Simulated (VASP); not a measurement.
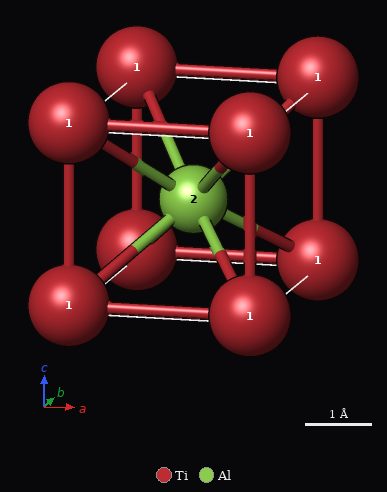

Fig. 1: The structure as given in the input (ball-and-stick view of the cell of the calculation, set on other vectors, seen slightly off an axis; atoms are numbered from 1 in the order of the input).

# TiAl: efg calculation

- system: TiAl (Pmm2, 2 atoms in the cell)
- method: Kohn-Sham DFT of a periodic cell, PBE, VASP PAW PBE potentials, recommended, no spin polarisation (VASP 6.6.1)

The structure derives from an entry of the Crystallography Open Database. It belongs to a series of runs on one base structure; here: atom 1 (Ti) moved by [0.12, 0.0, 0.0] Å, PAW files.

INCAR
```
ALGO = Normal ; EDIFF = 1E-8
ENCUT = 520 ; GGA = PE
ISIF = 2 ; ISMEAR = -1
LASPH = T ; LCHARG = F
LEFG = T ; LREAL = F
LWAVE = F ; NBANDS = 14
NELM = 100 ; PREC = Accurate
SIGMA = 0.05
```

KPOINTS
```
k-points
0
Gamma
  12 12 8
```

POSCAR
```
TiAl
1.0
    2.8373000000      0.0000000000      0.0000000000
    0.0000000000      2.8373000000      0.0000000000
    0.0000000000      0.0000000000      4.0591000000
Ti Al
1 1
Direct
    0.0422937300      0.0000000000      0.0000000000
    0.5000000000      0.5000000000      0.5000000000
```

Run on 1 thread of AMD EPYC (Zen 3), 360 GiB of memory available, shared host.

Launched with:
```bash
cat potpaw_PBE.64/Ti_sv/POTCAR potpaw_PBE.64/Al/POTCAR > POTCAR
mpirun -np 1 vasp_std > vasp.out
```

OSZICAR
```
N       E                     dE             d eps       ncg     rms          rms(c)
DAV:   1     0.969835900544E+02    0.96984E+02   -0.67361E+03  6860   0.110E+03
DAV:   2    -0.762843639357E+01   -0.10461E+03   -0.10016E+03  7034   0.302E+02
DAV:   3    -0.138056989794E+02   -0.61773E+01   -0.60224E+01 10920   0.663E+01
DAV:   4    -0.139746792586E+02   -0.16898E+00   -0.16861E+00  7686   0.101E+01
DAV:   5    -0.139815095320E+02   -0.68303E-02   -0.68278E-02 10450   0.191E+00    0.960E+00
DAV:   6    -0.125439255569E+02    0.14376E+01   -0.56965E+00  7950   0.304E+01    0.345E+00
DAV:   7    -0.123855862506E+02    0.15834E+00   -0.63680E-01  7452   0.976E+00    0.193E+00
DAV:   8    -0.123757128090E+02    0.98734E-02   -0.12971E-01  8424   0.426E+00    0.786E-01
DAV:   9    -0.123704159583E+02    0.52969E-02   -0.43465E-02  7672   0.303E+00    0.368E-01
DAV:  10    -0.123690306539E+02    0.13853E-02   -0.28091E-03  7994   0.690E-01    0.121E-01
DAV:  11    -0.123688247904E+02    0.20586E-03   -0.14428E-03  8382   0.450E-01    0.669E-02
DAV:  12    -0.123688117570E+02    0.13033E-04   -0.72125E-05  7668   0.101E-01    0.267E-02
DAV:  13    -0.123688090537E+02    0.27033E-05   -0.33599E-06  8936   0.191E-02    0.124E-02
DAV:  14    -0.123688083064E+02    0.74731E-06   -0.29095E-06  7704   0.219E-02    0.689E-04
DAV:  15    -0.123688083309E+02   -0.24438E-07   -0.19201E-07  8402   0.379E-03    0.231E-04
DAV:  16    -0.123688083253E+02    0.55561E-08   -0.52278E-09  5234   0.566E-04
   1 F= -.12368808E+02 E0= -.12361814E+02  d E =-.139877E-01
```

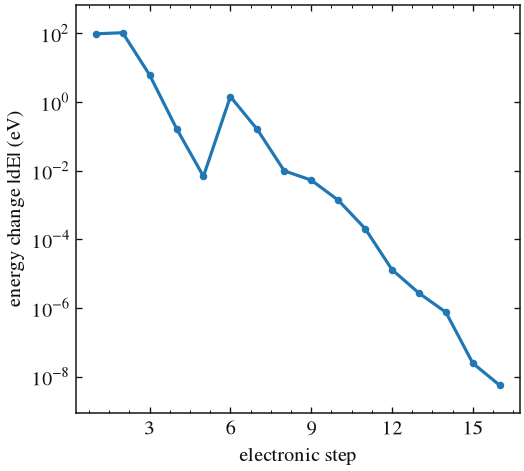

Fig. 2: Convergence of the self-consistent field: energy change |dE| against the electronic step. It takes 16 electronic steps. The density is held fixed in the first few steps, and dE rises again when its update begins.

Parts of OUTCAR
```
EDIFF = 1E-8
   ENCUT = 520
   GGA = PE
   ISIF = 2
   ISMEAR = -1
   LASPH = T
   LREAL = F
   NELM = 100
   PREC = Accurate

 ion  position               nearest neighbor table
   1  0.042  0.000  0.000-   2 2.80   2 2.80   2 2.80   2 2.80   2 2.92   2 2.92   2 2.92   2 2.92

   2  0.500  0.500  0.500-   1 2.80   1 2.80   1 2.80   1 2.80   1 2.92   1 2.92   1 2.92   1 2.92

  LATTYP: Found a simple tetragonal cell.
 ALAT       =     2.8373000000
 C/A-ratio  =     1.4306206605

  Lattice vectors:

 A1 = (   2.8373000000,   0.0000000000,   0.0000000000)
 A2 = (   0.0000000000,   2.8373000000,   0.0000000000)
 A3 = (   0.0000000000,   0.0000000000,   4.0591000000)

Analysis of symmetry for initial positions (statically):
=====================================================================
 Subroutine PRICEL returns:
 Original cell was already a primitive cell.

 Routine SETGRP: Setting up the symmetry group for a
 simple tetragonal supercell.

 Subroutine GETGRP returns: Found  4 space group operations
 (whereof  4 operations were pure point group operations)
 out of a pool of 16 trial point group operations.

The static configuration has the point symmetry C_2v.

Analysis of symmetry for dynamics (positions and initial velocities):
=====================================================================
 Subroutine PRICEL returns:
 Original cell was already a primitive cell.

 Routine SETGRP: Setting up the symmetry group for a
 simple tetragonal supercell.

 Subroutine GETGRP returns: Found  4 space group operations
 (whereof  4 operations were pure point group operations)
 out of a pool of 16 trial point group operations.

The dynamic configuration has the point symmetry C_2v.

 Subroutine INISYM returns: Found  4 space group operations
 (whereof  4 operations are pure point group operations),
 and found     1 'primitive' translations

----------------------------------------------------------------------------------------

                                     Primitive cell

  volume of cell :      32.6769

  direct lattice vectors                    reciprocal lattice vectors
     2.837300000  0.000000000  0.000000000     0.352447750  0.000000000  0.000000000
     0.000000000  2.837300000  0.000000000     0.000000000  0.352447750  0.000000000
     0.000000000  0.000000000  4.059100000     0.000000000  0.000000000  0.246360031

  length of vectors
     2.837300000  2.837300000  4.059100000     0.352447750  0.352447750  0.246360031

  position of ions in fractional coordinates (direct lattice)
     0.042293730  0.000000000  0.000000000
     0.500000000  0.500000000  0.500000000

  ion indices of the primitive-cell ions
   primitive index   ion index
                 1           1
                 2           2

----------------------------------------------------------------------------------------

 KPOINTS: k-points

Automatic generation of k-mesh.
 Grid dimensions read from file:
 generate k-points for:   12   12    8

 Generating k-lattice:

  Cartesian coordinates                     Fractional coordinates (reciprocal lattice)
     0.029370646  0.000000000  0.000000000     0.083333333  0.000000000  0.000000000
     0.000000000  0.029370646  0.000000000     0.000000000  0.083333333  0.000000000
     0.000000000  0.000000000  0.030795004     0.000000000  0.000000000  0.125000000

  Length of vectors
     0.029370646  0.029370646  0.030795004

  Shift w.r.t. Gamma in fractional coordinates (k-lattice)
     0.000000000  0.000000000  0.000000000

 Subroutine IBZKPT returns following result:
 ===========================================

 Found    245 irreducible k-points:

 Following reciprocal coordinates:
            Coordinates               Weight
  0.000000  0.000000  0.000000      1.000000
  0.083333  0.000000  0.000000      2.000000
  0.000000  0.083333  0.000000      2.000000
  0.166667  0.000000  0.000000      2.000000
  0.000000  0.166667  0.000000      2.000000
  0.250000  0.000000  0.000000      2.000000
  0.000000  0.250000  0.000000      2.000000
  0.333333  0.000000  0.000000      2.000000
  0.000000  0.333333  0.000000      2.000000
  0.416667  0.000000  0.000000      2.000000
  0.000000  0.416667  0.000000      2.000000
  0.500000  0.000000  0.000000      1.000000
  0.000000  0.500000  0.000000      1.000000
  0.083333  0.083333  0.000000      4.000000
  0.166667  0.083333  0.000000      4.000000
 -0.083333  0.166667  0.000000      4.000000
  0.250000  0.083333  0.000000      4.000000
 -0.083333  0.250000  0.000000      4.000000
  0.333333  0.083333  0.000000      4.000000
 -0.083333  0.333333  0.000000      4.000000
  0.416667  0.083333  0.000000      4.000000
 -0.083333  0.416667  0.000000      4.000000
  0.500000  0.083333  0.000000      2.000000
 -0.083333  0.500000  0.000000      2.000000
 [... further k-points ...]
   k-points           NKPTS =    245   k-points in BZ     NKDIM =    245   number of bands    NBANDS=     14
   number of dos      NEDOS =    301   number of ions     NIONS =      2
   total plane-waves  NPLWV =  17280
   dimension x,y,z NGX =    24 NGY =   24 NGZ =   30
   dimension x,y,z NGXF=    48 NGYF=   48 NGZF=   60
   ions per type =               1   1
   NGX,Y,Z   is equivalent  to a cutoff of  14.06, 14.06, 12.29 a.u.
   NGXF,Y,Z  is equivalent  to a cutoff of  28.12, 28.12, 24.57 a.u.
 SYSTEM =  unknown system
   PREC   = accura    normal or accurate (medium, high low for compatibility)
   ISTART =      0    job   : 0-new  1-cont  2-samecut
   ICHARG =      2    charge: 1-file 2-atom 10-const
   ISPIN  =      1    spin polarized calculation?
   LNONCOLLINEAR =      F non collinear calculations
   LSORBIT =      F    spin-orbit coupling
   LASPH  =      T    aspherical Exc in radial PAW
   ENCUT  =  520.0 eV  38.22 Ry    6.18 a.u.   5.28  5.28  7.55*2*pi/ulx,y,z
   NELM   =    100;   NELMIN=  2; NELMDL= -5     # of ELM steps
   EDIFF  = 0.1E-07   stopping-criterion for ELM
   LREAL  =      F    real-space projection
   EDIFFG = 0.1E-06   stopping-criterion for IOM
   NSW    =      0    number of steps for IOM
   IBRION =     -1    ionic relax: 0-MD 1-quasi-New 2-CG
   NFREE  =      0    steps in history (QN), initial steepest desc. (CG)
   ISIF   =      2    stress and relaxation
   ISYM   =      2    0-nonsym 1-usesym 2-fastsym
   POTIM  = 0.5000    time-step for ionic-motion
   TEBEG  =    0.0;   TEEND  =   0.0 temperature during run
   PSTRESS=    0.0 pullay stress
   NELECT =      15.0000    total number of electrons
   NUPDOWN=      -1.0000    fix difference up-down
   EMIN   =  10.00;   EMAX   =-10.00  energy-range for DOS
   EFERMI =   0.00;   METHOD = LEGACY
   ISMEAR =    -1;   SIGMA  =   0.05  broadening in eV -4-tet -1-fermi 0-gaus
   EFERMI_NEDOS =   21; number of points for ismear=-14 and -15
   IALGO  =     38    algorithm
   IMIX   =      4    mixing-type and parameters
     AMIX     =   0.40;   BMIX     =  1.00
     AMIX_MAG =   1.60;   BMIX_MAG =  1.00
  volume/ion in A,a.u.               =      16.34       110.26
  Fermi-wavevector in a.u.,A,eV,Ry     =   1.262870  2.386477 21.699109  1.594840
  Thomas-Fermi vector in A             =   2.396256
   LORBIT       =      0    0 simple, 1 ext, 2 COOP (PROOUT), +10 PAW based schemes
   GGA     = PE    functional components
   LHFCALC =     F    Hartree Fock is set to
   AEXX    =    0.0000 exact exchange contribution
   IVDW    =     0    specifies the selected vdW correction
   LEPSILON=     F    determine dielectric tensor
   LRPA    =     F    only Hartree local field effects (RPA)
 non-spin polarized calculation
  energy-cutoff  :      520.00
  volume of cell :       32.68
 maximum number of plane-waves:       896
 NGX is ok and might be reduce to    24
   NGX = 11   NGY = 11   NGZ = 15

 number of electron      15.0000002 magnetization

 Free energy of the ion-electron system (eV)
  ---------------------------------------------------
  ext. energy  EPLUGINS =         0.00000000
  ---------------------------------------------------
  free energy    TOTEN  =       -12.36880833 eV

  energy without entropy =      -12.35482064  energy(sigma->0) =      -12.36181448

 E-fermi :   8.2342     XC(G=0): -11.0047     alpha+bet :-16.1084

 val. band max:        8.2275488230   @ k =   0.0000   0.0000   0.1250
 cond. band min:       8.2444224648   @ k =   0.3333   0.2500   0.1250
 fundamental gap:      0.0168736418
 Fermi energy:         8.2342024400

 k-point     1 :       0.0000    0.0000    0.0000
  band No.  band energies     occupation
      1     -48.4066      2.00000
      2     -24.8007      2.00000
      3     -24.3707      2.00000
      4     -24.3703      2.00000
      5      -0.7482      2.00000
      6       6.4118      2.00000
      7       7.4084      2.00000
      8       7.9513      1.99305
      9      10.3533      0.00000
     10      10.3735      0.00000
     11      11.4845      0.00000
     12      14.4119      0.00000
     13      16.4875      0.00000
     14      16.4962      0.00000

 k-point     2 :       0.0833    0.0000    0.0000
  band No.  band energies     occupation
      1     -48.4029      2.00000
      2     -24.7971      2.00000
      3     -24.4014      2.00000
      4     -24.3681      2.00000
      5      -0.6129      2.00000
      6       6.5201      2.00000
      7       7.4567      2.00000
      8       7.8279      1.99941
      9      10.3755      0.00000
     10      10.5297      0.00000
     11      11.3531      0.00000
     12      14.3486      0.00000
     13      14.9843      0.00000
     14      16.6634      0.00000

 k-point     3 :       0.0000    0.0833    0.0000
  band No.  band energies     occupation
      1     -48.4029      2.00000
      2     -24.7971      2.00000
      3     -24.4019      2.00000
      4     -24.3676      2.00000
      5      -0.6127      2.00000
      6       6.5202      2.00000
      7       7.4568      2.00000
      8       7.8245      1.99945
      9      10.3781      0.00000
     10      10.5311      0.00000
     11      11.3529      0.00000
     12      14.3817      0.00000
     13      14.9185      0.00000
     14      16.7304      0.00000

 k-point     4 :       0.1667    0.0000    0.0000
  band No.  band energies     occupation
      1     -48.3929      2.00000
      2     -24.7871      2.00000
      3     -24.4859      2.00000
      4     -24.3608      2.00000
      5      -0.2118      2.00000
      6       6.8051      2.00000
      7       7.5313      2.00000
      8       7.5337      2.00000
      9      10.4371      0.00000
     10      10.9426      0.00000
     11      11.0241      0.00000
     12      13.0371      0.00000
     13      14.4663      0.00000
     14      17.1468      0.00000

 k-point     5 :       0.0000    0.1667    0.0000
  band No.  band energies     occupation
      1     -48.3929      2.00000
      2     -24.7871      2.00000
      3     -24.4865      2.00000
      4     -24.3603      2.00000
      5      -0.2112      2.00000
      6       6.8051      2.00000
      7       7.5211      2.00000
      8       7.5350      2.00000
      9      10.4396      0.00000
     10      10.9523      0.00000
     11      11.0237      0.00000
     12      13.0435      0.00000
     13      14.4382      0.00000
     14      17.2070      0.00000

 [... the levels of 18 k-points are left out ...]

 k-point    24 :      -0.0833    0.5000    0.0000
  band No.  band energies     occupation
      1     -48.3483      2.00000
      2     -24.8201      2.00000
      3     -24.7425      2.00000
      4     -24.3598      2.00000
      5       3.7474      2.00000
      6       3.8697      2.00000
      7       6.6502      2.00000
      8       8.1390      1.74077
      9       9.6905      0.00000
     10      10.3496      0.00000
     11      12.4846      0.00000
     12      13.8689      0.00000
     13      13.9243      0.00000
     14      16.1190      0.00000

 [... further k-points ...]

------------------------ aborting loop because EDIFF is reached ----------------------------------------

  FORCE on cell =-STRESS in cart. coord.  units (eV):
  Direction    XX          YY          ZZ          XY          YZ          ZX
  --------------------------------------------------------------------------------------
  -------------------------------------------------------------------------------------
  Total       -0.1781154     -0.1299298      0.0597508      0.0000000      0.0000000      0.0000000
  in kB       -8.7331658     -6.3705793      2.9296364      0.0000000      0.0000000      0.0000000
  external PRESSURE =      -4.0580363 kB  Pullay stress =       0.0000000 kB

 VOLUME and BASIS-vectors are now :
 -----------------------------------------------------------------------------
  energy-cutoff  :      520.00
  volume of cell :       32.68
      direct lattice vectors                 reciprocal lattice vectors
     2.837300000  0.000000000  0.000000000     0.352447750  0.000000000  0.000000000
     0.000000000  2.837300000  0.000000000     0.000000000  0.352447750  0.000000000
     0.000000000  0.000000000  4.059100000     0.000000000  0.000000000  0.246360031

 POSITION                                       TOTAL-FORCE (eV/Angst)
 -----------------------------------------------------------------------------------
      0.12000      0.00000      0.00000        -0.523336      0.000000      0.000000
      1.41865      1.41865      2.02955         0.523336      0.000000      0.000000
 -----------------------------------------------------------------------------------
    total drift:                                0.000063      0.000000      0.000000

  FREE ENERGIE OF THE ION-ELECTRON SYSTEM (eV)
  ---------------------------------------------------
  free  energy   TOTEN  =       -12.3688083253 eV

  energy  without entropy=      -12.3548206378  energy(sigma->0) =      -12.36181448

 Electric field gradients (V/A^2)
---------------------------------------------------------------------
 ion       V_xx      V_yy      V_zz      V_xy      V_xz      V_yz
---------------------------------------------------------------------
   1     -10.673   -11.645    22.318    -0.000     0.000     0.000
   2      11.928    11.113   -23.041    -0.000    -0.000    -0.000
---------------------------------------------------------------------

 Electric field gradients after diagonalization (V/A^2)
 (convention: |V_zz| > |V_xx| > |V_yy|)
----------------------------------------------------------------------
 ion       V_xx      V_yy      V_zz     asymmetry (V_yy - V_xx)/ V_zz
----------------------------------------------------------------------
   1     -11.645   -10.673    22.318       0.044
   2      11.928    11.113   -23.041       0.035
----------------------------------------------------------------------

           NMR quadrupolar parameters

 Cq : quadrupolar parameter    Cq=e*Q*V_zz/h
 eta: asymmetry parameters     (V_yy - V_xx)/ V_zz
 Q  : nuclear electric quadrupole moment in mb (millibarn)
----------------------------------------------------------------------
 ion       Cq(MHz)       eta       Q (mb)
----------------------------------------------------------------------
   1       0.054       0.044       1.000
   2      -0.056       0.035       1.000
----------------------------------------------------------------------
```

CONTCAR
```
TiAl
   1.00000000000000
     2.8372999999999999    0.0000000000000000    0.0000000000000000
     0.0000000000000000    2.8372999999999999    0.0000000000000000
     0.0000000000000000    0.0000000000000000    4.0590999999999999
  Ti              Al
     1     1
Direct
     0.0422937299999973    0.0000000000000000    0.0000000000000000
     0.5000000000000000    0.5000000000000000    0.5000000000000000

  0.00000000E+00  0.00000000E+00  0.00000000E+00
  0.00000000E+00  0.00000000E+00  0.00000000E+00
```

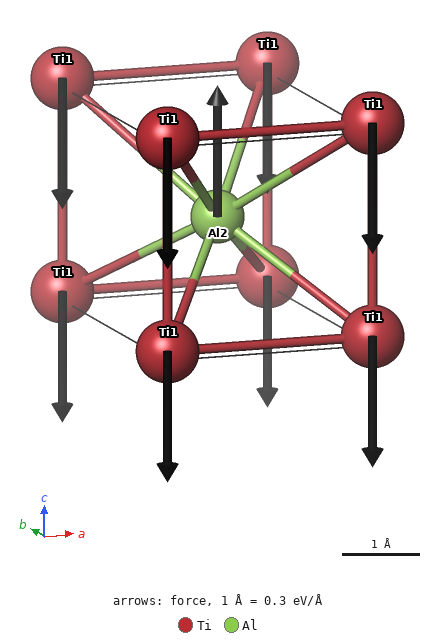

Fig. 3: Forces on the atoms as black arrows (ball-and-stick view of the cell of the calculation, set on other vectors, seen slightly off an axis; atoms are numbered from 1 in the order of the input). The largest act on Ti1 (0.52 eV/Å); Al2 (0.52 eV/Å). The geometry is not a stationary point of this energy.

Results in brief

| quantity | value |
| --- | --- |
| outcome | converged |
| space group (tolerance 0.01 Å) | Pmm2 (25) |
| electrons treated | 15 |
| free energy | −12.3688 eV |
| Fermi energy of the self-consistent step | 8.234 eV |
| gap on the k-point mesh | none (metallic) |
| pressure | −0.41 GPa |
| largest force (length of the vector) | 0.523 eV/Å |
| wall time | 2.4 min |
| peak memory | 0.2 GiB |
